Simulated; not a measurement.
# AlH3F (doublet): B3LYP, BHLYP, wB97X-V over a scan of the distance Al1–H4 along a hydrogen transfer, cc-pVDZ

Aim: run AlH3F (doublet) with these functionals over a scan of the distance Al1–H4 along a hydrogen transfer, and hold them against the top wave-function level at the same points.

Program: an electronic-structure code, Gaussian basis. Level of theory: cc-pVDZ, all electrons in the functionals. These are calculated values, not measurements.

The runs, in order: B3LYP, BHLYP, wB97X-V, at 1.475 Å; 1.586 Å; 1.688 Å; 1.790 Å; 1.892 Å; 1.994 Å; 2.096 Å; 2.198 Å; 2.300 Å.

17 further runs of the same task are left out: 9 for a known fault of the program, 1 for a mislabelled method, 7 that didn't finish.

## Step 1: The geometry

The geometry derives from fragments relaxed apart (PBE0/def2-TZVP) and kept rigid, so it is no stationary point. A hydrogen atom is moved between rigid fragments.

5 atoms, charge 0, spin multiplicity 2.

Atoms are counted from 1 here; the program's logs count them from 0.

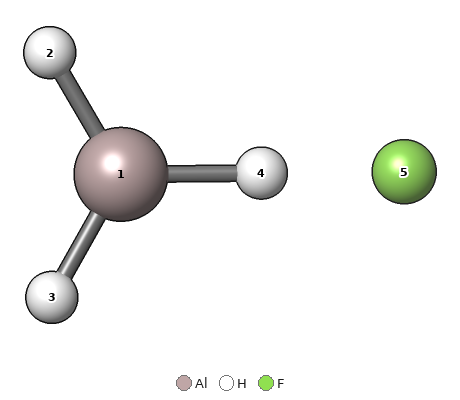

The structure; aluminium light grey, hydrogen white, fluorine green; atoms are numbered from 1 in the order of the file.

Coordinates:

```
Al   -1.2406    0.0000    0.0000
H    -2.0335    1.3734    0.0000
H    -2.0335   -1.3734    0.0000
H     0.3452    0.0000    0.0000
F     1.9594    0.0000    0.0000
```

No dispersion term is added; wB97X-V holds VV10 nonlocal correlation. B3LYP takes the VWN-RPA correlation.

The geometry shown and the zero of energy belong to the point 1.586 Å. The yardstick, UCCSDT(Q), and other wave-function levels (R restricted, U unrestricted, valence and pair active spaces) come from earlier runs.

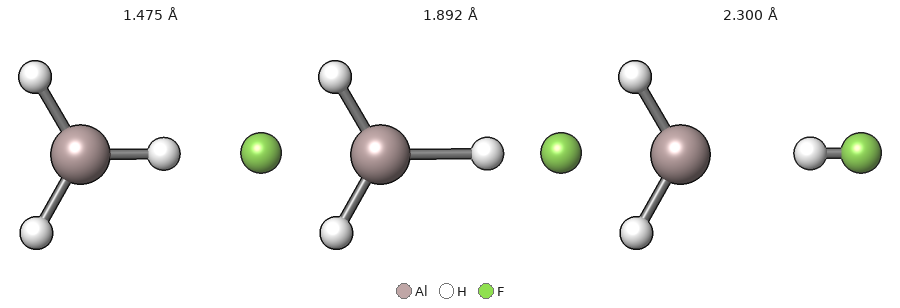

Three points of the scan; sticks are drawn by distance.

## Step 2: B3LYP, 1.475 Å

Contents of in.yaml:

```yaml
crystal:
  periodic: [false, false, false]
  atoms:
    - {symbol: Al, position_ang: [-1.238337, 0.000000, 0.000000]}
    - {symbol: H, position_ang: [-2.031261, 1.373384, 0.000000]}
    - {symbol: H, position_ang: [-2.031260, -1.373384, 0.000000]}
    - {symbol: H, position_ang: [0.236663, 0.000000, 0.000000]}
    - {symbol: F, position_ang: [1.961663, 0.000000, 0.000000]}
basis:
  gaussian: {orbitals: cc-pVDZ}
magnetization: {spin_polarized: true, initial_magnetization: 1}
hamiltonian: {xc: {name: B3LYP}}
```

Launch:

```bash
dft run in.yaml --threads 1 --pin off --events-out ev --progress --plain --max-ram 2393MiB
```

The program printed (excerpt; [...] marks lines left out):

```text
Functional definition: B3LYP
  name "B3LYP"
  cite "Stephens, Devlin, Chabalowski & Frisch, J. Phys. Chem. 98, 11623 (1994) doi:10.1021/j100096a001"
  cite "Becke, Phys. Rev. A 38, 3098 (1988) doi:10.1103/PhysRevA.38.3098"
  cite "Lee, Yang & Parr, Phys. Rev. B 37, 785 (1988) doi:10.1103/PhysRevB.37.785"
  cite "Vosko, Wilk & Nusair, Can. J. Phys. 58, 1200 (1980) doi:10.1139/p80-159"
[...]
437 factors; integrals over basis functions are off by at most 1.2e-3 eV
[...]
mean field -9359.60231574 eV, -343.9590409373 hartree, gradient 1.1e-5 eV, S^2 0.753258; 1 other end points of the search recorded, 0 dependent functions left out
reference -9359.60253373 eV, -343.9590489482 hartree; 13, 12 occupied and 34, 35 virtual orbitals, 437 factors
Total energy: -9359.60253373 eV, -343.9590489482 hartree
```

Wall time 1.8 s (1 thread of Arm Neoverse V1, shared host).

From the report: ⟨S²⟩ of the determinant 0.753 (pure doublet: 0.75).

## Step 3: B3LYP, 1.586 Å

Contents of in.yaml:

```yaml
crystal:
  periodic: [false, false, false]
  atoms:
    - {symbol: Al, position_ang: [-1.240617, 0.000000, 0.000000]}
    - {symbol: H, position_ang: [-2.033540, 1.373384, 0.000000]}
    - {symbol: H, position_ang: [-2.033540, -1.373384, 0.000000]}
    - {symbol: H, position_ang: [0.345231, 0.000000, 0.000000]}
    - {symbol: F, position_ang: [1.959383, 0.000000, 0.000000]}
basis:
  gaussian: {orbitals: cc-pVDZ}
magnetization: {spin_polarized: true, initial_magnetization: 1}
hamiltonian: {xc: {name: B3LYP}}
```

The command is unchanged.

The program printed (excerpt; [...] marks lines left out):

```text
Functional definition: B3LYP
  name "B3LYP"
  cite "Stephens, Devlin, Chabalowski & Frisch, J. Phys. Chem. 98, 11623 (1994) doi:10.1021/j100096a001"
  cite "Becke, Phys. Rev. A 38, 3098 (1988) doi:10.1103/PhysRevA.38.3098"
  cite "Lee, Yang & Parr, Phys. Rev. B 37, 785 (1988) doi:10.1103/PhysRevB.37.785"
  cite "Vosko, Wilk & Nusair, Can. J. Phys. 58, 1200 (1980) doi:10.1139/p80-159"
[...]
437 factors; integrals over basis functions are off by at most 1.2e-3 eV
[...]
mean field -9359.84690656 eV, -343.9680294840 hartree, gradient 5.8e-5 eV, S^2 0.754245; 1 other end points of the search recorded, 0 dependent functions left out
reference -9359.84712409 eV, -343.9680374780 hartree; 13, 12 occupied and 34, 35 virtual orbitals, 437 factors
Total energy: -9359.84712409 eV, -343.9680374780 hartree
```

It took 1.6 s on 1 thread of Arm Neoverse V1, shared host.

From the report: ⟨S²⟩ of the determinant 0.754 (pure doublet: 0.75).

## Step 4: B3LYP, 1.688 Å

Contents of in.yaml:

```yaml
crystal:
  periodic: [false, false, false]
  atoms:
    - {symbol: Al, position_ang: [-1.242718, 0.000000, 0.000000]}
    - {symbol: H, position_ang: [-2.035642, 1.373384, 0.000000]}
    - {symbol: H, position_ang: [-2.035642, -1.373384, 0.000000]}
    - {symbol: H, position_ang: [0.445282, 0.000000, 0.000000]}
    - {symbol: F, position_ang: [1.957282, 0.000000, 0.000000]}
basis:
  gaussian: {orbitals: cc-pVDZ}
magnetization: {spin_polarized: true, initial_magnetization: 1}
hamiltonian: {xc: {name: B3LYP}}
```

Same command.

The program printed (excerpt; [...] marks lines left out):

```text
Functional definition: B3LYP
  name "B3LYP"
  cite "Stephens, Devlin, Chabalowski & Frisch, J. Phys. Chem. 98, 11623 (1994) doi:10.1021/j100096a001"
  cite "Becke, Phys. Rev. A 38, 3098 (1988) doi:10.1103/PhysRevA.38.3098"
  cite "Lee, Yang & Parr, Phys. Rev. B 37, 785 (1988) doi:10.1103/PhysRevB.37.785"
  cite "Vosko, Wilk & Nusair, Can. J. Phys. 58, 1200 (1980) doi:10.1139/p80-159"
[...]
437 factors; integrals over basis functions are off by at most 1.3e-3 eV
[...]
mean field -9359.98097762 eV, -343.9729565047 hartree, gradient 4.7e-5 eV, S^2 0.755530; 1 other end points of the search recorded, 0 dependent functions left out
reference -9359.98119440 eV, -343.9729644711 hartree; 13, 12 occupied and 34, 35 virtual orbitals, 437 factors
Total energy: -9359.98119440 eV, -343.9729644711 hartree
```

Run time: 1.6 s. Hardware: 1 thread of Arm Neoverse V1, shared host.

From the report: ⟨S²⟩ of the determinant 0.756 (pure doublet: 0.75).

From 1.586 Å: -3.1 kcal/mol.

## Step 5: B3LYP, 1.790 Å

Contents of in.yaml:

```yaml
crystal:
  periodic: [false, false, false]
  atoms:
    - {symbol: Al, position_ang: [-1.244816, 0.000000, 0.000000]}
    - {symbol: H, position_ang: [-2.037740, 1.373384, 0.000000]}
    - {symbol: H, position_ang: [-2.037740, -1.373384, 0.000000]}
    - {symbol: H, position_ang: [0.545184, 0.000000, 0.000000]}
    - {symbol: F, position_ang: [1.955184, 0.000000, 0.000000]}
basis:
  gaussian: {orbitals: cc-pVDZ}
magnetization: {spin_polarized: true, initial_magnetization: 1}
hamiltonian: {xc: {name: B3LYP}}
```

The command is unchanged.

The program printed (excerpt; [...] marks lines left out):

```text
Functional definition: B3LYP
  name "B3LYP"
  cite "Stephens, Devlin, Chabalowski & Frisch, J. Phys. Chem. 98, 11623 (1994) doi:10.1021/j100096a001"
  cite "Becke, Phys. Rev. A 38, 3098 (1988) doi:10.1103/PhysRevA.38.3098"
  cite "Lee, Yang & Parr, Phys. Rev. B 37, 785 (1988) doi:10.1103/PhysRevB.37.785"
  cite "Vosko, Wilk & Nusair, Can. J. Phys. 58, 1200 (1980) doi:10.1139/p80-159"
[...]
436 factors; integrals over basis functions are off by at most 1.3e-3 eV
[...]
mean field -9360.10445103 eV, -343.9774940685 hartree, gradient 4.2e-5 eV, S^2 0.756628; 0 other end points of the search recorded, 0 dependent functions left out
reference -9360.10466711 eV, -343.9775020096 hartree; 13, 12 occupied and 34, 35 virtual orbitals, 436 factors
Total energy: -9360.10466711 eV, -343.9775020096 hartree
```

It took 1.5 s on 1 thread of Arm Neoverse V1, shared host.

From the report: ⟨S²⟩ of the determinant 0.757 (pure doublet: 0.75).

From 1.586 Å: -5.9 kcal/mol.

## Step 6: B3LYP, 1.892 Å

Contents of in.yaml:

```yaml
crystal:
  periodic: [false, false, false]
  atoms:
    - {symbol: Al, position_ang: [-1.246914, 0.000000, 0.000000]}
    - {symbol: H, position_ang: [-2.039838, 1.373384, 0.000000]}
    - {symbol: H, position_ang: [-2.039838, -1.373384, 0.000000]}
    - {symbol: H, position_ang: [0.645086, 0.000000, 0.000000]}
    - {symbol: F, position_ang: [1.953086, 0.000000, 0.000000]}
basis:
  gaussian: {orbitals: cc-pVDZ}
magnetization: {spin_polarized: true, initial_magnetization: 1}
hamiltonian: {xc: {name: B3LYP}}
```

Launched as before.

The program printed (excerpt; [...] marks lines left out):

```text
Functional definition: B3LYP
  name "B3LYP"
  cite "Stephens, Devlin, Chabalowski & Frisch, J. Phys. Chem. 98, 11623 (1994) doi:10.1021/j100096a001"
  cite "Becke, Phys. Rev. A 38, 3098 (1988) doi:10.1103/PhysRevA.38.3098"
  cite "Lee, Yang & Parr, Phys. Rev. B 37, 785 (1988) doi:10.1103/PhysRevB.37.785"
  cite "Vosko, Wilk & Nusair, Can. J. Phys. 58, 1200 (1980) doi:10.1139/p80-159"
[...]
436 factors; integrals over basis functions are off by at most 1.3e-3 eV
[...]
mean field -9360.28397857 eV, -343.9840915840 hartree, gradient 4.4e-5 eV, S^2 0.756289; 0 other end points of the search recorded, 0 dependent functions left out
reference -9360.28419451 eV, -343.9840995196 hartree; 13, 12 occupied and 34, 35 virtual orbitals, 436 factors
Total energy: -9360.28419451 eV, -343.9840995196 hartree
```

Run time: 1.4 s. Hardware: 1 thread of Arm Neoverse V1, shared host.

From the report: ⟨S²⟩ of the determinant 0.756 (pure doublet: 0.75).

From 1.586 Å: -10.1 kcal/mol.

## Step 7: B3LYP, 1.994 Å

Contents of in.yaml:

```yaml
crystal:
  periodic: [false, false, false]
  atoms:
    - {symbol: Al, position_ang: [-1.249012, 0.000000, 0.000000]}
    - {symbol: H, position_ang: [-2.041936, 1.373384, 0.000000]}
    - {symbol: H, position_ang: [-2.041936, -1.373384, 0.000000]}
    - {symbol: H, position_ang: [0.744988, 0.000000, 0.000000]}
    - {symbol: F, position_ang: [1.950988, 0.000000, 0.000000]}
basis:
  gaussian: {orbitals: cc-pVDZ}
magnetization: {spin_polarized: true, initial_magnetization: 1}
hamiltonian: {xc: {name: B3LYP}}
```

Launched as before.

The program printed (excerpt; [...] marks lines left out):

```text
Functional definition: B3LYP
  name "B3LYP"
  cite "Stephens, Devlin, Chabalowski & Frisch, J. Phys. Chem. 98, 11623 (1994) doi:10.1021/j100096a001"
  cite "Becke, Phys. Rev. A 38, 3098 (1988) doi:10.1103/PhysRevA.38.3098"
  cite "Lee, Yang & Parr, Phys. Rev. B 37, 785 (1988) doi:10.1103/PhysRevB.37.785"
  cite "Vosko, Wilk & Nusair, Can. J. Phys. 58, 1200 (1980) doi:10.1139/p80-159"
[...]
435 factors; integrals over basis functions are off by at most 1.7e-3 eV
[...]
mean field -9360.55552612 eV, -343.9940707725 hartree, gradient 3.9e-5 eV, S^2 0.754408; 0 other end points of the search recorded, 0 dependent functions left out
reference -9360.55574271 eV, -343.9940787322 hartree; 13, 12 occupied and 34, 35 virtual orbitals, 435 factors
Total energy: -9360.55574271 eV, -343.9940787322 hartree
```

Wall time 1.4 s (1 thread of Arm Neoverse V1, shared host).

From the report: ⟨S²⟩ of the determinant 0.754 (pure doublet: 0.75).

From 1.586 Å: -16.3 kcal/mol.

## Step 8: B3LYP, 2.096 Å

Contents of in.yaml:

```yaml
crystal:
  periodic: [false, false, false]
  atoms:
    - {symbol: Al, position_ang: [-1.251110, 0.000000, 0.000000]}
    - {symbol: H, position_ang: [-2.044034, 1.373384, 0.000000]}
    - {symbol: H, position_ang: [-2.044034, -1.373384, 0.000000]}
    - {symbol: H, position_ang: [0.844890, 0.000000, 0.000000]}
    - {symbol: F, position_ang: [1.948890, 0.000000, 0.000000]}
basis:
  gaussian: {orbitals: cc-pVDZ}
magnetization: {spin_polarized: true, initial_magnetization: 1}
hamiltonian: {xc: {name: B3LYP}}
```

Launched as before.

The program printed (excerpt; [...] marks lines left out):

```text
Functional definition: B3LYP
  name "B3LYP"
  cite "Stephens, Devlin, Chabalowski & Frisch, J. Phys. Chem. 98, 11623 (1994) doi:10.1021/j100096a001"
  cite "Becke, Phys. Rev. A 38, 3098 (1988) doi:10.1103/PhysRevA.38.3098"
  cite "Lee, Yang & Parr, Phys. Rev. B 37, 785 (1988) doi:10.1103/PhysRevB.37.785"
  cite "Vosko, Wilk & Nusair, Can. J. Phys. 58, 1200 (1980) doi:10.1139/p80-159"
[...]
437 factors; integrals over basis functions are off by at most 2.0e-3 eV
[...]
mean field -9360.89050462 eV, -344.0063810055 hartree, gradient 8.7e-5 eV, S^2 0.752708; 0 other end points of the search recorded, 0 dependent functions left out
reference -9360.89072250 eV, -344.0063890121 hartree; 13, 12 occupied and 34, 35 virtual orbitals, 437 factors
Total energy: -9360.89072250 eV, -344.0063890121 hartree
```

It took 1.4 s on 1 thread of Arm Neoverse V1, shared host.

From the report: ⟨S²⟩ of the determinant 0.753 (pure doublet: 0.75).

From 1.586 Å: -24.1 kcal/mol.

## Step 9: B3LYP, 2.198 Å

Contents of in.yaml:

```yaml
crystal:
  periodic: [false, false, false]
  atoms:
    - {symbol: Al, position_ang: [-1.253208, 0.000000, 0.000000]}
    - {symbol: H, position_ang: [-2.046132, 1.373384, 0.000000]}
    - {symbol: H, position_ang: [-2.046132, -1.373384, 0.000000]}
    - {symbol: H, position_ang: [0.944792, 0.000000, 0.000000]}
    - {symbol: F, position_ang: [1.946792, 0.000000, 0.000000]}
basis:
  gaussian: {orbitals: cc-pVDZ}
magnetization: {spin_polarized: true, initial_magnetization: 1}
hamiltonian: {xc: {name: B3LYP}}
```

Launched as before.

The program printed (excerpt; [...] marks lines left out):

```text
Functional definition: B3LYP
  name "B3LYP"
  cite "Stephens, Devlin, Chabalowski & Frisch, J. Phys. Chem. 98, 11623 (1994) doi:10.1021/j100096a001"
  cite "Becke, Phys. Rev. A 38, 3098 (1988) doi:10.1103/PhysRevA.38.3098"
  cite "Lee, Yang & Parr, Phys. Rev. B 37, 785 (1988) doi:10.1103/PhysRevB.37.785"
  cite "Vosko, Wilk & Nusair, Can. J. Phys. 58, 1200 (1980) doi:10.1139/p80-159"
[...]
437 factors; integrals over basis functions are off by at most 1.9e-3 eV
[...]
mean field -9361.17673386 eV, -344.0168997357 hartree, gradient 4.8e-5 eV, S^2 0.751930; 0 other end points of the search recorded, 0 dependent functions left out
reference -9361.17695319 eV, -344.0169077960 hartree; 13, 12 occupied and 34, 35 virtual orbitals, 437 factors
Total energy: -9361.17695319 eV, -344.0169077960 hartree
```

Wall time 1.4 s (1 thread of Arm Neoverse V1, shared host).

From the report: ⟨S²⟩ of the determinant 0.752 (pure doublet: 0.75).

From 1.586 Å: -30.7 kcal/mol.

## Step 10: B3LYP, 2.300 Å

Contents of in.yaml:

```yaml
crystal:
  periodic: [false, false, false]
  atoms:
    - {symbol: Al, position_ang: [-1.255306, 0.000000, 0.000000]}
    - {symbol: H, position_ang: [-2.048230, 1.373384, 0.000000]}
    - {symbol: H, position_ang: [-2.048230, -1.373384, 0.000000]}
    - {symbol: H, position_ang: [1.044694, 0.000000, 0.000000]}
    - {symbol: F, position_ang: [1.944694, 0.000000, 0.000000]}
basis:
  gaussian: {orbitals: cc-pVDZ}
magnetization: {spin_polarized: true, initial_magnetization: 1}
hamiltonian: {xc: {name: B3LYP}}
```

Same command.

The program printed (excerpt; [...] marks lines left out):

```text
Functional definition: B3LYP
  name "B3LYP"
  cite "Stephens, Devlin, Chabalowski & Frisch, J. Phys. Chem. 98, 11623 (1994) doi:10.1021/j100096a001"
  cite "Becke, Phys. Rev. A 38, 3098 (1988) doi:10.1103/PhysRevA.38.3098"
  cite "Lee, Yang & Parr, Phys. Rev. B 37, 785 (1988) doi:10.1103/PhysRevB.37.785"
  cite "Vosko, Wilk & Nusair, Can. J. Phys. 58, 1200 (1980) doi:10.1139/p80-159"
[...]
437 factors; integrals over basis functions are off by at most 1.3e-3 eV
[...]
mean field -9361.19034926 eV, -344.0174000924 hartree, gradient 4.1e-5 eV, S^2 0.751686; 0 other end points of the search recorded, 0 dependent functions left out
reference -9361.19056998 eV, -344.0174082039 hartree; 13, 12 occupied and 34, 35 virtual orbitals, 437 factors
Total energy: -9361.19056998 eV, -344.0174082039 hartree
```

Run time: 1.4 s. Hardware: 1 thread of Arm Neoverse V1, shared host.

From the report: ⟨S²⟩ of the determinant 0.752 (pure doublet: 0.75).

From 1.586 Å: -31.0 kcal/mol.

(Continued in part 2 of 3.)
